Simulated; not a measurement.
# CH3Si+ (triplet): one geometry, many settings

Aim: run CH3Si+ (triplet) at one geometry under a spread of methods and options, and see what each costs and gives.

Program: an electronic-structure code, Gaussian basis. Level of theory: the settings change from run to run. These are calculated values, not measurements.

21 further runs of the same task are left out: 7 that didn't finish, 14 set aside as unsound or not needed.

## (1) The system

The geometry is a PBE0/def2-TZVP stationary point (not a proven minimum) of the parent state, kept for this charge and spin.

5 atoms, charge 1, spin multiplicity 3.

Atoms are counted from 1 here; the program's logs count them from 0.

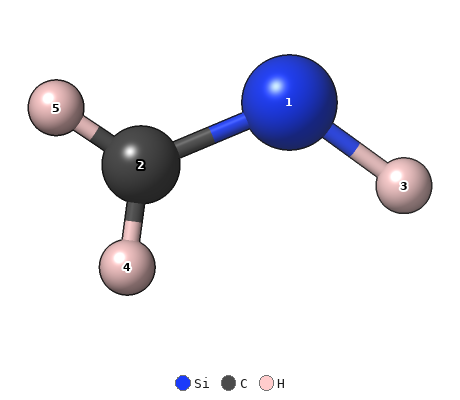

The structure; silicon blue, carbon dark grey, hydrogen pink; atoms are numbered from 1 in the order of the file.

## (2) NEVPT2(2,5)/6-31G

Contents of in.yaml:

```yaml
crystal:
  periodic: [false, false, false]
  atoms:
    - {symbol: Si, position_ang: [0.000000, -0.089015, 0.556798]}
    - {symbol: C, position_ang: [0.000000, 0.088130, -1.138555]}
    - {symbol: H, position_ang: [0.000000, 1.098328, 1.467598]}
    - {symbol: H, position_ang: [0.000000, 1.078590, -1.586971]}
    - {symbol: H, position_ang: [0.000000, -0.746740, -1.828263]}
basis:
  gaussian: {orbitals: 6-31G}
total_charge: 1
magnetization: {spin_polarized: false, initial_magnetization: 2}
correlation: {method: sc_nevpt2, electrons: all, active_space: {window: {electrons: 2, orbitals: 5}}}
```

Command:

```
dft run in.yaml --threads 1 --pin off --events-out ev --progress --plain --max-ram 2393MiB
```

Output:

```text
Functional definition: HF
  name "HF"
  cite "Fock, Z. Phys. 61, 126 (1930) doi:10.1007/BF01340294"
  parent pbe
  exchange = exact_x
  correlation = 0
363 factors; integrals over basis functions are off by at most 2.6e-4 eV
mean field evaluation 1: about -8926.3705 eV, gradient 2.3e1 eV
mean field evaluation 2: about -8926.3720 eV, gradient 2.3e1 eV
mean field evaluation 4: about -8928.1620 eV, gradient 1.8e0 eV
mean field evaluation 8: about -8928.1834 eV, gradient 1.3e-3 eV
mean field evaluation 16: about -8924.9544 eV, gradient 4.3e0 eV
mean field -8928.18339940 eV, -328.1046881878 hartree, gradient 2.6e-6 eV, S^2 2.000000; 1 other end points of the search recorded, 0 dependent functions left out
reference -8928.18339940 eV, -328.1046881878 hartree; 12, 10 occupied and 16, 18 virtual orbitals, 363 factors
state -8928.23619285 eV, -328.1066283112 hartree
state -8928.23619285 eV, -328.1066283112 hartree; corrected -8931.28772113 eV, -328.2187699073 hartree
WARN: 1 active orbitals are nearly empty or full. The corrections depend on them more than the energy does, and are more stable in an active space without them
Total energy: -8931.28772113 eV, -328.2187699073 hartree
```

Run time: 0.58 s. Hardware: 1 thread of Arm Neoverse V1, shared host.

From the report: 12 determinants; active occupations 1.00, 1.00, 0.00, 0.00, 0.00. The report marks this result as in doubt.

## (3) CCSDT on ROHF/6-31G

Changes to in.yaml since step 2:

```diff
@@ -12,2 +12,2 @@
 magnetization: {spin_polarized: false, initial_magnetization: 2}
-correlation: {method: sc_nevpt2, electrons: all, active_space: {window: {electrons: 2, orbitals: 5}}}
+correlation: {method: ccsdt, electrons: outside_noble_gas}
```

The command is unchanged.

Output:

```text
Functional definition: HF
  name "HF"
  cite "Fock, Z. Phys. 61, 126 (1930) doi:10.1007/BF01340294"
  parent pbe
  exchange = exact_x
  correlation = 0
621 factors; integrals over basis functions are off by at most 1.7e-7 eV
mean field evaluation 1: about -8926.3703 eV, gradient 2.3e1 eV
mean field evaluation 2: about -8926.3720 eV, gradient 2.3e1 eV
mean field evaluation 4: about -8928.1621 eV, gradient 1.8e0 eV
mean field evaluation 8: about -8928.1835 eV, gradient 1.2e-3 eV
mean field evaluation 16: about -8928.1827 eV, gradient 2.9e-1 eV
mean field evaluation 32: about -8924.7777 eV, gradient 1.4e-3 eV
mean field -8928.18348413 eV, -328.1046913018 hartree, gradient 3.0e-6 eV, S^2 2.000000; 2 other end points of the search recorded, 0 dependent functions left out
mean field evaluation 64: about -8926.2911 eV, gradient 1.8e1 eV
determinant -8928.18348413 eV, -328.1046913018 hartree, with singles and doubles -8931.69630068 eV, -328.2337849288 hartree
determinant -8924.77772633 eV, -327.9795320109 hartree, with singles and doubles -8928.50024527 eV, -328.1163320588 hartree
6 core orbitals not correlated: weight in the atoms' cores, before any rotation towards them, 1.000 or more for the frozen orbitals, at most 0.000 for the correlated occupied ones
reference -8928.18348413 eV, -328.1046913018 hartree; 6, 4 occupied and 16, 18 virtual orbitals, 621 factors
second order -2.81205429 eV of doubles, -0.02592138 eV of singles
cycle   1  -3.28356005 eV  change   -4.5e-1 eV  update   6.0e-2
cycle   2  -3.55817232 eV  change   -2.7e-1 eV  update   2.7e-2
cycle   3  -3.59371940 eV  change   -3.6e-2 eV  update   9.7e-3
cycle   4  -3.59317285 eV  change    5.5e-4 eV  update   3.9e-3
cycle   5  -3.59397370 eV  change   -8.0e-4 eV  update   1.4e-3
cycle   6  -3.59405409 eV  change   -8.0e-5 eV  update   5.7e-4
cycle   7  -3.59397213 eV  change    8.2e-5 eV  update   2.2e-4
cycle   8  -3.59405706 eV  change   -8.5e-5 eV  update   1.0e-4
cycle   9  -3.59406841 eV  change   -1.1e-5 eV  update   4.0e-5
cycle  10  -3.59405059 eV  change    1.8e-5 eV  update   1.7e-5
cycle  11  -3.59405527 eV  change   -4.7e-6 eV  update   6.2e-6
cycle  12  -3.59405662 eV  change   -1.3e-6 eV  update   2.8e-6
cycle  13  -3.59406010 eV  change   -3.5e-6 eV  update   1.2e-6
cycle  14  -3.59406053 eV  change   -4.3e-7 eV  update   4.7e-7
Total energy: -8931.77754466 eV, -328.2367705900 hartree
```

It took 2.4 s on 1 thread of Arm Neoverse V1, shared host.

From the report: correlation -3.5941 eV; T1 0.015; largest double amplitude 0.04.

## (4) CCSD(T) on ROHF/cc-pVDZ

Changes to in.yaml since step 3:

```diff
@@ -9,5 +9,7 @@
 basis:
-  gaussian: {orbitals: 6-31G}
+  gaussian: {orbitals: cc-pVDZ}
 total_charge: 1
 magnetization: {spin_polarized: false, initial_magnetization: 2}
-correlation: {method: ccsdt, electrons: outside_noble_gas}
+hamiltonian: {pseudopotentials: {relativity: none}}
+correlation: {method: ccsd_t, electrons: outside_noble_gas}
+output: {forces: true}
```

Launched as before.

Output:

```text
Functional definition: HF
  name "HF"
  cite "Fock, Z. Phys. 61, 126 (1930) doi:10.1007/BF01340294"
  parent pbe
  exchange = exact_x
  correlation = 0
445 factors; integrals over basis functions are off by at most 1.3e-3 eV
mean field evaluation 1: about -8927.6601 eV, gradient 2.5e1 eV
mean field evaluation 2: about -8927.7184 eV, gradient 2.5e1 eV
mean field evaluation 4: about -8929.9567 eV, gradient 2.2e0 eV
mean field evaluation 8: about -8929.9989 eV, gradient 7.1e-2 eV
mean field evaluation 16: about -8929.2107 eV, gradient 1.3e1 eV
mean field evaluation 32: about -8929.9994 eV, gradient 3.6e-1 eV
mean field evaluation 64: about -8920.8396 eV, gradient 2.3e-2 eV
mean field -8929.99902248 eV, -328.1714111054 hartree, gradient 2.7e-6 eV, S^2 2.000000; 1 other end points of the search recorded, 0 dependent functions left out
mean field evaluation 96: about -8930.0854 eV, gradient 3.1e-4 eV
6 core orbitals not correlated: weight in the atoms' cores, before any rotation towards them, 1.000 or more for the frozen orbitals, at most 0.000 for the correlated occupied ones
reference -8929.99902248 eV, -328.1714111054 hartree; 6, 4 occupied and 35, 37 virtual orbitals, 445 factors
second order -4.69612805 eV of doubles, -0.05341714 eV of singles
cycle   1  -5.38282729 eV  change   -6.3e-1 eV  update   5.8e-2
cycle   2  -5.61327455 eV  change   -2.3e-1 eV  update   2.3e-2
cycle   3  -5.63127382 eV  change   -1.8e-2 eV  update   7.9e-3
cycle   4  -5.62953233 eV  change    1.7e-3 eV  update   2.9e-3
cycle   5  -5.62958798 eV  change   -5.6e-5 eV  update   1.1e-3
cycle   6  -5.62966013 eV  change   -7.2e-5 eV  update   3.8e-4
cycle   7  -5.62971763 eV  change   -5.8e-5 eV  update   1.6e-4
cycle   8  -5.62973900 eV  change   -2.1e-5 eV  update   6.6e-5
cycle   9  -5.62972755 eV  change    1.1e-5 eV  update   2.5e-5
cycle  10  -5.62973045 eV  change   -2.9e-6 eV  update   8.9e-6
cycle  11  -5.62973058 eV  change   -1.3e-7 eV  update   3.5e-6
cycle  12  -5.62973010 eV  change    4.8e-7 eV  update   1.3e-6
perturbative correction -0.14234450 eV, -0.0052310637 hartree
the calculation of the forces begins
Total energy: -8935.77109708 eV, -328.3835309344 hartree
Atom 0 at     0.000000    -0.089015     0.556798 Å, force    -0.000000    -0.533613     3.880870 eV/Å
Atom 1 at     0.000000     0.088130    -1.138555 Å, force     0.000000     0.471564    -2.963561 eV/Å
Atom 2 at     0.000000     1.098328     1.467598 Å, force    -0.000000     0.015392    -0.085556 eV/Å
Atom 3 at     0.000000     1.078590    -1.586971 Å, force     0.000000     0.552853    -0.374634 eV/Å
Atom 4 at     0.000000    -0.746740    -1.828263 Å, force    -0.000000    -0.506197    -0.457119 eV/Å
Dipole moment:     0.000000     0.020352     0.006631 e Å
```

Wall time 3.9 s (1 thread of Arm Neoverse V1, shared host).

From the report: correlation -5.7721 eV; T1 0.017; largest double amplitude 0.03.

## (5) CASSCF(8,5)/STO-3G

Changes to in.yaml since step 4:

```diff
@@ -9,7 +9,6 @@
 basis:
-  gaussian: {orbitals: cc-pVDZ}
+  gaussian: {orbitals: STO-3G, fitting: {mean_field: def2-universal-jkfit}}
 total_charge: 1
 magnetization: {spin_polarized: false, initial_magnetization: 2}
-hamiltonian: {pseudopotentials: {relativity: none}}
-correlation: {method: ccsd_t, electrons: outside_noble_gas}
-output: {forces: true}
+hamiltonian: {pseudopotentials: {relativity: scalar}}
+correlation: {active_space: {window: {electrons: 8, orbitals: 5}, states: [{multiplicity: 3, weights: [1, 0.5]}]}}
```

The command is unchanged.

Output:

```text
Functional definition: HF
  name "HF"
  cite "Fock, Z. Phys. 61, 126 (1930) doi:10.1007/BF01340294"
  parent pbe
  exchange = exact_x
  correlation = 0
257 factors; integrals over basis functions are off by at most 7.5e-3 eV
mean field evaluation 1: about -8840.5991 eV, gradient 1.1e1 eV
mean field evaluation 2: about -8841.2113 eV, gradient 4.0e0 eV
mean field evaluation 4: about -8841.3270 eV, gradient 2.4e-1 eV
mean field -8841.32763157 eV, -324.9127975930 hartree, gradient 1.8e-6 eV, S^2 2.000000; 0 other end points of the search recorded, 0 dependent functions left out
reference -8841.32763157 eV, -324.9127975930 hartree; 12, 10 occupied and 5, 7 virtual orbitals, 257 factors
state -8841.28105983 eV, -324.9110861132 hartree
state -8835.40015758 eV, -324.6949669416 hartree
Total energy: -8839.32075908 eV, -324.8390463894 hartree
Relativity: scalar
```

Wall time 0.49 s (1 thread of Arm Neoverse V1, shared host).

From the report: 25 determinants; active occupations (of the averaged states) 2.00, 2.00, 1.67, 1.33, 1.00.

(Part 1 of 2 ends here.)
